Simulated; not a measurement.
System: AgO, space group F-43m (No. 216).

Input of the run:
```
crystal:
  lattice:
    - [0.0, 2.4632452799, 2.4632452799]
    - [2.4632452799, 0.0, 2.4632452799]
    - [2.4632452799, 2.4632452799, 0.0]
  atoms:
    - { symbol: Ag, position: [0.0, 0.0, 0.0] }
    - { symbol: O, position: [0.75, 0.75, 0.75] }
basis:
  ecutwfc: 420
kpoints:
  mp_grid: { grid: [14, 14, 14] }
hamiltonian:
  xc: pbesol
scf:
  occupations: { method: fermi_dirac, width: 0.15 }
output:
  forces: true
  stress: true
  eigenvalues: true
elastic:
  mode: relaxed_ion
  amplitude: 0.005
```

Launched with:
```bash
dft run input.yaml --threads 1 --pin off --max-ram 3072MiB --backend cpu --events-out ev --progress --plain --runs-dir out
```

Computed with an electronic-structure code: elastic stress-strain coefficients at zero temperature from small strains of the given cell, Voigt order xx yy zz yz xz xy, Cartesian axes of the cell vectors; plane waves with PAW datasets, Γ-centred k mesh. Level: PBEsol, no spin polarisation.

```json
{"setting": "wave cutoff", "value": "420 eV"}
{"setting": "k mesh", "value": "14×14×14"}
{"setting": "occupations", "value": "Fermi–Dirac"}
{"setting": "smearing width", "value": "0.15 eV"}
{"setting": "ions", "value": "relaxed"}
{"setting": "strain amplitude", "value": "0.005"}
```

What does the calculation give for the stiffness matrix in Voigt order?

Its least eigenvalue is negative (−13 GPa), so the crystal is mechanically unstable: C11 is less than C12; C44 is negative.

Stiffness matrix C (GPa), Voigt order:
|  | xx | yy | zz | yz | xz | xy |
| --- | --- | --- | --- | --- | --- | --- |
| xx | 107.6 | 120.6 | 120.6 | 0.0 | 0.0 | 0.0 |
| yy | 120.6 | 107.6 | 120.6 | 0.0 | 0.0 | 0.0 |
| zz | 120.6 | 120.6 | 107.6 | 0.0 | 0.0 | 0.0 |
| yz | 0.0 | 0.0 | 0.0 | −3.0 | 0.0 | 0.0 |
| xz | 0.0 | 0.0 | 0.0 | 0.0 | −3.0 | 0.0 |
| xy | 0.0 | 0.0 | 0.0 | 0.0 | 0.0 | −3.0 |

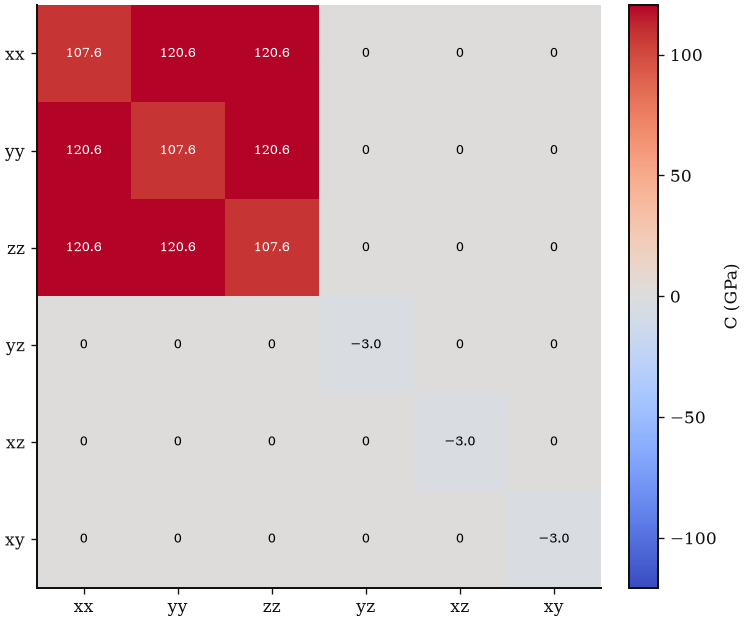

Limits of the calculation: elastic constants loosely converged; metal sensitive to the k mesh; no spin polarisation, a magnetic state may lie lower.

Cost: the PBEsol elastic-constant run behind this (2 atoms in its input) needed 4.5 min of wall time on one thread of Arm Neoverse V2, with a peak memory of 0.53 GiB. The host was shared, so the time is rough. The program was a development build.
